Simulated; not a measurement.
Run report: BN, geometry relaxation

- system: BN (P6₃/mmc, 4 atoms in the cell)
- method: DFT PBE, scalar-relativistic, plane waves, PAW, no spin polarisation

The structure derives from an entry of the Crystallography Open Database.

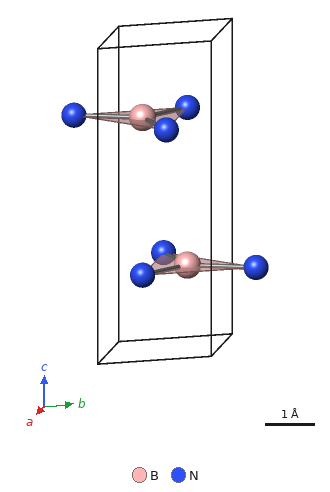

The starting structure (polyhedral view of the cell of the calculation, seen slightly off an axis; polyhedra are completed across the faces of the cell). An atom can appear more than once, as a periodic image.

## The input
```yaml
crystal:
  lattice:
    - [2.5039909975, 1.0e-10, 0.0]
    - [-1.2519954988, 2.1685198146, 0.0]
    - [0.0, 0.0, 6.6611981198]
  atoms:
    - { symbol: B, position: [0.3333333333, 0.6666666667, 0.25] }
    - { symbol: B, position: [0.6666666667, 0.3333333333, 0.75] }
    - { symbol: "N", position: [0.3333333333, 0.6666666667, 0.75] }
    - { symbol: "N", position: [0.6666666667, 0.3333333333, 0.25] }
basis:
  ecutwfc: 420
  ecutrho_ratio: 4
kpoints:
  mp_grid: { grid: [10, 10, 4] }
hamiltonian:
  xc: pbe
scf:
  occupations: { method: gaussian, width: 0.05 }
output:
  forces: true
  stress: true
  eigenvalues: true
relax:
  f_tol: 0.015
  max_steps: 40
  cell: { stress_tol: 0.15, fix: [volume] }
```

Launched with:
```bash
dft run input.yaml --threads 4 --pin off --max-ram 8192MiB --backend cpu --events-out ev --progress --plain --runs-dir out
```

## Output
```
Engine: dft, aarch64-unknown-linux-gnu
Pseudopotentials: kind: paw
Pseudopotential: B, paw, valence charge 3, recommended cutoff 420 eV (normal), B.paw
Pseudopotential: N, paw, valence charge 5, recommended cutoff 420 eV (normal), N.paw
Functional definition: PBE
  parameter kappa = 0.804
  parameter beta = 0.06672455060314922
  exchange = pbe_x(kappa = kappa, mu = beta*pi^2/3)
  correlation = pbe_c(beta = beta)
Crystal: 4 atoms, lattice volume = 36.170 Å³
Basis set: ecut = 420 eV, 713 PW (Γ), exchange–correlation on 36×36×90 points (8 copies of the dense FFT grid, shifted against one another)
Bands: 12, of which v1, the nominal top of the filled ones, is band 8 counted from 1 (7 counted from 0)
Symmetry: 24 space group operations
Space group: P63/mmc (ITA 194), of the structure as read, at distance tolerance 3.3e-5 Å
k-points: 42 of 400
Non-local potential: B, projectors of the file, l = 0: 2, l = 1: 2, l = 2: 1
Non-local potential: N, projectors of the file, l = 0: 2, l = 1: 2, l = 2: 1
PAW form: soft (Blöchl's): semilocal exchange-correlation on the pseudo side does not see the compensation charge
PAW one-centre angular grid: B, 110 points (default); XC on 64 Gauss nodes
PAW one-centre angular grid: N, 110 points (default); XC on 64 Gauss nodes
Initial density: superposition of atomic densities (neutral atoms: chi_scale 0, normalization atom), corrected by the library's trained network
Initial wavefunctions: pseudopotential atomic-orbital guess
Functional: x = pbe(κ = 0.804, μ = 0.2195149727645171), c = pbe(β = 0.06672455060314922)
SCF iter   1: F=—  HF=-1084.807961 eV  |F-HF|=—  |Δ(HF+E_count)|=         —  Δρ=1.51e-3  dr2=2.20e-4  ethr=1.77e-3  ⟨swp⟩=6.6  Hψ=3079  notcnv=0
preconditioner: auto → none  [insulator: Δε(μ)=4.241 eV  Ē_g=15.837 eV  σ=0.050 eV  W_gap=1.00  n_scr=4 (ndim 8)  ℏωp=24.7 eV  f_vac=0.023  D(μ)=0.00/eV (n_scr^D=0)  ε∞_Penn≈3.4]
SCF iter   2: F=—  HF=-1084.809003 eV  |F-HF|=—  |Δ(HF+E_count)|=   1.04e-3  Δρ=7.52e-4  dr2=4.34e-5  ethr=1.38e-6  ⟨swp⟩=2.2  Hψ=1156  notcnv=0
SCF iter   3: F=—  HF=-1084.809292 eV  |F-HF|=—  |Δ(HF+E_count)|=   2.89e-4  Δρ=3.52e-4  dr2=8.86e-6  ethr=2.71e-7  ⟨swp⟩=2.0  Hψ=791  notcnv=0
iter 4 did not close the SCF: its close was put off for the readings that it lacked (scf_convergence_deferred on its scf_iter line)
SCF iter   4: F=-1084.809375 eV  HF=-1084.809374 eV  |F-HF|=2.21e-7  |Δ(HF+E_count)|=   8.24e-5  Δρ=1.94e-5  dr2=4.88e-8  ethr=5.54e-8  ⟨swp⟩=2.1  Hψ=834  notcnv=0
iter 5 did not close the SCF: its close was put off for the readings that it lacked (scf_convergence_deferred on its scf_iter line)
SCF iter   5: F=-1084.809375 eV  HF=-1084.809375 eV  |F-HF|=6.67e-9  |Δ(HF+E_count)|=   2.42e-7  Δρ=4.13e-6  dr2=3.69e-9  ethr=3.05e-10  ⟨swp⟩=2.0  Hψ=836  notcnv=0
SCF iter   6: F=-1084.809375 eV  HF=-1084.809375 eV  |F-HF|=1.60e-10  |Δ(HF+E_count)|=   8.50e-9  Δρ=5.01e-7  dr2=4.64e-11  ethr=2.31e-11  ⟨swp⟩=1.4  Hψ=1632  notcnv=0
SCF 1 converged in 6 iterations: F = -1084.809375 eV  dr2 = 4.64e-11
  greatest PAW one-centre occupation: 0.797 electrons in one spin orbital (limit 2), on the N atom at site 3 (counted from 0), in its partial waves of l = 0
relax step   1: F+E_penalty+E_count = -1084.80937473 eV  Δ(F+E_penalty+E_count) = +0.000e0 eV  max|allowed force component| = 6.499e-16 eV/Å  Δτ_max = 0.0000 Å  P = +3.323 GPa  Ω = 36.170 Å³  fix = [volume]  reactions: volume +3.323 GPa  (6 SCF iters, dr2 threshold 1.00e-7 eV, accepted)
Initial density: handed on by an earlier stage of this run
Initial wavefunctions: those handed on with the density
iter 1 solved again at ethr=4.76e-8 eV; its pass at ethr=3.10e-3 eV (dr2=7.62e-6 eV) is discarded
SCF iter   1: F=—  HF=-1084.809492 eV  |F-HF|=—  |Δ(HF+E_count)|=         —  Δρ=2.12e-4  dr2=1.10e-5  ethr=4.76e-8  ⟨swp⟩=2.1  Hψ=3774  notcnv=0
preconditioner: auto → none  [insulator: Δε(μ)=4.242 eV  Ē_g=15.831 eV  σ=0.050 eV  W_gap=1.00  n_scr=4 (ndim 8)  ℏωp=24.7 eV  f_vac=0.020  D(μ)=0.00/eV (n_scr^D=0)  ε∞_Penn≈3.4]
SCF iter   2: F=—  HF=-1084.809482 eV  |F-HF|=—  |Δ(HF+E_count)|=   9.93e-6  Δρ=8.18e-5  dr2=1.23e-6  ethr=4.76e-8  ⟨swp⟩=2.0  Hψ=814  notcnv=0
SCF iter   3: F=-1084.809482 eV  HF=-1084.809482 eV  |F-HF|=9.41e-9  |Δ(HF+E_count)|=   1.05e-7  Δρ=3.31e-5  dr2=1.71e-7  ethr=2.50e-9  ⟨swp⟩=5.1  Hψ=2494  notcnv=0
SCF 2 converged in 3 iterations: F = -1084.809482 eV  dr2 = 1.71e-7
relax step   2: F+E_penalty+E_count = -1084.80948161 eV  Δ(F+E_penalty+E_count) = -1.069e-4 eV  max|allowed force component| = 9.622e-16 eV/Å  Δτ_max = 0.0000 Å  P = +3.044 GPa  Ω = 36.170 Å³  energy of the carried Pulay correction = +1.769e-5 eV  fix = [volume]  reactions: volume +3.044 GPa  (3 SCF iters, dr2 threshold 4.00e-7 eV, accepted)
iter 1 solved again at ethr=2.21e-8 eV; its pass at ethr=3.10e-3 eV (dr2=3.54e-6 eV) is discarded
SCF iter   1: F=—  HF=-1084.809512 eV  |F-HF|=—  |Δ(HF+E_count)|=         —  Δρ=1.47e-4  dr2=4.82e-6  ethr=2.21e-8  ⟨swp⟩=2.3  Hψ=3746  notcnv=0
preconditioner: auto → none  [insulator: Δε(μ)=4.240 eV  Ē_g=15.827 eV  σ=0.050 eV  W_gap=1.00  n_scr=4 (ndim 8)  ℏωp=24.7 eV  f_vac=0.020  D(μ)=0.00/eV (n_scr^D=0)  ε∞_Penn≈3.4]
SCF iter   2: F=—  HF=-1084.809504 eV  |F-HF|=—  |Δ(HF+E_count)|=   7.94e-6  Δρ=5.97e-5  dr2=6.05e-7  ethr=2.21e-8  ⟨swp⟩=2.0  Hψ=803  notcnv=0
SCF iter   3: F=—  HF=-1084.809504 eV  |F-HF|=—  |Δ(HF+E_count)|=   2.13e-8  Δρ=2.48e-5  dr2=9.33e-8  ethr=3.78e-9  ⟨swp⟩=2.3  Hψ=848  notcnv=0
SCF iter   4: F=-1084.809504 eV  HF=-1084.809504 eV  |F-HF|=2.63e-9  |Δ(HF+E_count)|=   3.90e-8  Δρ=3.83e-6  dr2=2.87e-9  ethr=4.60e-10  ⟨swp⟩=4.2  Hψ=1765  notcnv=0
SCF 3 converged in 4 iterations: F = -1084.809504 eV  dr2 = 2.87e-9
relax step   3: F+E_penalty+E_count = -1084.80950417 eV  Δ(F+E_penalty+E_count) = -2.256e-5 eV  max|allowed force component| = 7.841e-16 eV/Å  Δτ_max = 0.0000 Å  P = +2.886 GPa  Ω = 36.170 Å³  energy of the carried Pulay correction = +2.742e-5 eV  fix = [volume]  reactions: volume +2.886 GPa  (4 SCF iters, dr2 threshold 7.36e-8 eV, accepted)
Initial wavefunctions: pseudopotential atomic-orbital guess (no wavefunctions were taken with the density)
iter 1 solved again at ethr=1.25e-7 eV; its pass at ethr=3.10e-3 eV (dr2=2.00e-5 eV) is discarded
SCF iter   1: F=—  HF=-1084.809474 eV  |F-HF|=—  |Δ(HF+E_count)|=         —  Δρ=9.20e-6  dr2=5.30e-9  ethr=1.25e-7  ⟨swp⟩=3.2  Hψ=4395  notcnv=0
eigensolver tolerance schedule: the retry pair's looser diagonalisation over-reported the residual by 3768.66 of it (diagonalisation noise at 0.18 of the residual, at the tolerance the schedule requests for it); recorded, not acted on — ethr = c·dr2/N_el stays at c = 1.0e-1
preconditioner: auto → none  [insulator: Δε(μ)=4.241 eV  Ē_g=15.828 eV  σ=0.050 eV  W_gap=1.00  n_scr=4 (ndim 8)  ℏωp=24.7 eV  f_vac=0.020  D(μ)=0.00/eV (n_scr^D=0)  ε∞_Penn≈3.4]
SCF iter   2: F=—  HF=-1084.809466 eV  |F-HF|=—  |Δ(HF+E_count)|=   7.92e-6  Δρ=4.69e-6  dr2=1.40e-9  ethr=3.31e-11  ⟨swp⟩=2.4  Hψ=906  notcnv=0
SCF iter   3: F=-1084.809466 eV  HF=-1084.809466 eV  |F-HF|=6.05e-11  |Δ(HF+E_count)|=   6.39e-9  Δρ=5.54e-7  dr2=8.21e-11  ethr=2.25e-12  ⟨swp⟩=3.1  Hψ=2167  notcnv=0
SCF 4 converged in 3 iterations: F = -1084.809466 eV  dr2 = 8.21e-11
relax step   4: F+E_penalty+E_count = -1084.80946607 eV  Δ(F+E_penalty+E_count) = +3.810e-5 eV  max|allowed force component| = 8.419e-16 eV/Å  Δτ_max = 0.0000 Å  P = +2.886 GPa  Ω = 36.170 Å³  fix = [volume]  reactions: volume +2.886 GPa  stress off target by 9.93e-3 GPa on what of the cell is left free  SCF on the basis re-selected at this cell (its energy is not comparable with the rows above)  (3 SCF iters)
```

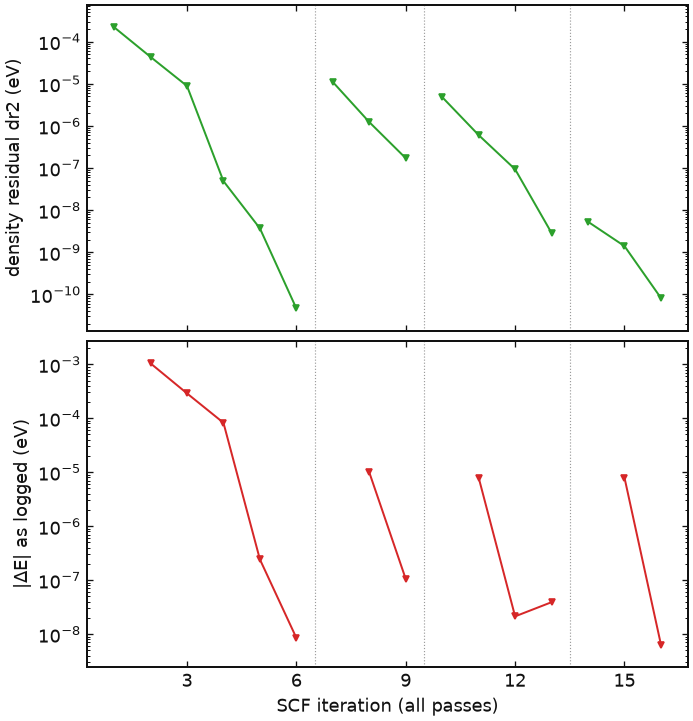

Convergence of the self-consistent field: density residual dr2 and size of the energy change against the SCF iteration. The dotted lines part the SCF passes of the relaxation: geometry steps, rejected trials and re-solves on a re-selected basis. The passes take 6, 3, 4 and 3 iterations.

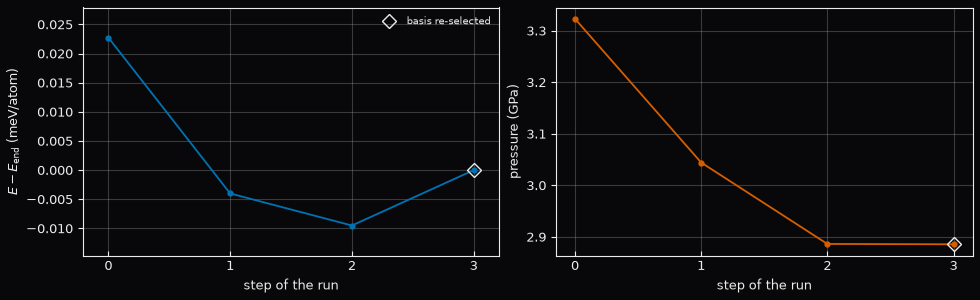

Progress of the relaxation, step by step (the first geometry is step 0 here and step 1 in the log). The energy falls by next to nothing (0.0 meV per atom) in 2 geometry steps. All forces vanish by symmetry, so only the cell relaxes. Pressure: 3.32 GPa at the start and 2.89 GPa at the end. The atoms keep their places relative to the cell (all moves are under 0.005 Å). The space group stays P6_3/mmc (No. 194). A last SCF at the same geometry on a re-selected plane-wave basis shifts the energy by +0.0 meV per atom. (Atoms are counted from 1 in the order of the input.)

```
basis re-selected at this cell: Δ(F+E_penalty+E_count) = +3.810e-5 eV, ΔP = -0.001 GPa vs the last step (what re-selecting the basis moved, of the pressure what is left beyond the Pulay correction that the steps carried, after the strain that the cell walked since its last selection, with what the two solves' SCF thresholds leave and, on support functions, any second-order correction that the steps lacked; it is no measure of the basis error at this ecutwfc). This SCF's stress stands 9.93e-3 GPa from its target on what of the cell is left free (relax.cell.stress_tol is 1.50e-1 GPa) and its largest allowed force component is 8.42e-16 eV/Å (relax.f_tol is 1.50e-2 eV/Å): within both
SCF converged after 3 iterations
Free energy (F): -1084.809466 eV
Harris-Foulkes:  -1084.809466 eV  (|F-HF|=6.05e-11)
Internal energy: -1084.809466 eV  (E = F + TS)
E sigma→0 (E₀):  -1084.809466 eV
Fermi energy:    6.876926 eV
--- Per-component energies (eV) ---
  E_band       = -38.375960
  E_kinetic    = 366.732846
  E_local      = -694.653679  (includes V_loc(G=0)·N_el)
  E_nonlocal   = 115.622420
  E_hartree    = 224.193116
  E_xc         = -184.408577
  E_vxc        = -228.790711  (∫ρ·V_xc dr)
  E_paw        = -413.624891  (= ΣΔE_a)
  E_vpaw       = -45.673498  (= ΣTr[D̂ρ^β])
  E_aug_tail   = 0.000204  (compensation charges beyond the density's cutoff)
  E_ewald      = -498.670904
  E_smearing   = -0.000000  (= −TS)
  E_closure    = 0.000000  (closes the sum)
  Σ components = -1084.809466   (vs F -1084.809466, Δ=0.00e0)
--- Forces (eV/Å), atoms counted from 1 ---
  atom   1  B     -0.00000000    -0.00000000     0.00000000
  atom   2  B      0.00000000     0.00000000     0.00000000
  atom   3  N     -0.00000000    -0.00000000     0.00000000
  atom   4  N      0.00000000     0.00000000     0.00000000
  max |Σ_I F_I| component: 1.85e-16 eV/Å
--- Stress (GPa, compression-positive) ---
        2.890573       0.000000       0.000000
       -0.000000       2.890573       0.000000
        0.000000       0.000000       2.875673
  P = ⅓ Tr σ = 2.8856 GPa (28.856 kbar)
--- Band table (eV; the first three rows and the last of 42) ---
  k-point 0: bands = ["-13.0684", "-12.7781", "-1.4811", "0.6252", "3.3830", "3.3830", "3.4184", "3.4184", "9.9653", "15.0019", "16.2750", "16.2750"]
  k-point 1: bands = ["-13.0280", "-12.8230", "-1.2242", "0.2440", "3.3885", "3.3885", "3.4138", "3.4138", "10.6601", "14.1059", "16.2927", "16.2927"]
  k-point 2: bands = ["-12.9278", "-12.9278", "-0.5483", "-0.5483", "3.4009", "3.4009", "3.4009", "3.4009", "12.3159", "12.3159", "16.3350", "16.3350"]
  k-point 41: bands = ["-9.3736", "-9.3736", "-3.2501", "-3.2501", "-2.1003", "-2.1003", "4.5256", "4.5256", "9.5077", "9.5077", "16.8628", "16.8628"]
--- Relaxed structure (3 steps of the walk, 3 accepted, 1 SCFs on fresh bases) ---
  F+E_penalty+E_count = -1084.80946607 eV   max|allowed force component| = 8.419e-16 eV/Å   (the final SCF, on the basis selected at the relaxed cell)
  cell:  # Å, volume = 36.1700 Å³
    - [2.505555361542941, 7.891677850072289e-11, -7.837945050635023e-34]
    - [-1.2527776808398146, 2.1698745936450323, -3.0267441998709614e-34]
    - [-2.0850755807517525e-33, -2.133565710536677e-33, 6.652882769014284]
  atoms:
    - { symbol: B, position: [0.33333333333333326, 0.6666666666666665, 0.24999999999999997] }
    - { symbol: B, position: [0.6666666666666666, 0.3333333333333333, 0.75] }
    - { symbol: N, position: [0.33333333333333326, 0.6666666666666665, 0.75] }
    - { symbol: N, position: [0.6666666666666666, 0.3333333333333333, 0.24999999999999997] }
```

## Trajectory as extended XYZ (Å, eV, eV/Å), 4 frames, from step=1 to step=4
```
4
Lattice="2.5040 0.0000 0.0000 -1.2520 2.1685 0.0000 0.0000 0.0000 6.6612" Properties=species:S:1:pos:R:3:forces:R:3 step=1 energy=-1084.80938 pressure_GPa=3.32
B     0.0000    1.4457    1.6653    0.0000   0.0000   0.0000
B     1.2520    0.7228    4.9959    0.0000   0.0000   0.0000
N     0.0000    1.4457    4.9959    0.0000   0.0000   0.0000
N     1.2520    0.7228    1.6653    0.0000   0.0000   0.0000
4
Lattice="2.5050 0.0000 0.0000 -1.2525 2.1694 0.0000 0.0000 0.0000 6.6558" Properties=species:S:1:pos:R:3:forces:R:3 step=2 energy=-1084.80948 pressure_GPa=3.04
B     0.0000    1.4463    1.6640    0.0000   0.0000   0.0000
B     1.2525    0.7231    4.9919    0.0000   0.0000   0.0000
N     0.0000    1.4463    4.9919    0.0000   0.0000   0.0000
N     1.2525    0.7231    1.6640    0.0000   0.0000   0.0000
4
Lattice="2.5056 0.0000 0.0000 -1.2528 2.1699 0.0000 0.0000 0.0000 6.6529" Properties=species:S:1:pos:R:3:forces:R:3 step=3 energy=-1084.80950 pressure_GPa=2.89
B     0.0000    1.4466    1.6632    0.0000   0.0000   0.0000
B     1.2528    0.7233    4.9897    0.0000   0.0000   0.0000
N     0.0000    1.4466    4.9897    0.0000   0.0000   0.0000
N     1.2528    0.7233    1.6632    0.0000   0.0000   0.0000
4
Lattice="2.5056 0.0000 0.0000 -1.2528 2.1699 0.0000 0.0000 0.0000 6.6529" Properties=species:S:1:pos:R:3:forces:R:3 step=4 energy=-1084.80947 pressure_GPa=2.89
B     0.0000    1.4466    1.6632    0.0000   0.0000   0.0000
B     1.2528    0.7233    4.9897    0.0000   0.0000   0.0000
N     0.0000    1.4466    4.9897    0.0000   0.0000   0.0000
N     1.2528    0.7233    1.6632    0.0000   0.0000   0.0000
```

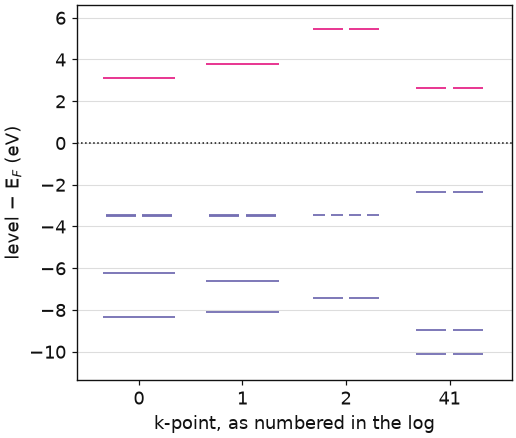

Kohn–Sham levels near the Fermi level (dotted) at the few k-points that the log prints; levels within 0.02 eV of each other stand side by side. Among these points the highest filled and lowest empty levels are 4.98 eV apart; the gap on the full mesh, 4.24 eV, has an edge at a point that isn't printed.

## Summary

- outcome: converged
- space group (tolerance 0.01 Å): P6₃/mmc (194)
- electrons treated: 16
- free energy: −1084.8095 eV
- Fermi energy: 6.877 eV
- gap on the k-point mesh: 4.24 eV
- pressure: 2.89 GPa
- final volume: 36.17 Å³
- largest force (length of the vector) at the end: under 0.001 eV/Å
- final cell: a = 2.506 Å, b = 2.506 Å, c = 6.653 Å, α = 90.00°, β = 90.00°, γ = 120.00°
- hardware: 4 threads of Arm Neoverse V1, 24 GiB of memory available, shared host
- wall time: 1.5 s (CPU time 5 s)
- peak memory: 0.3 GiB
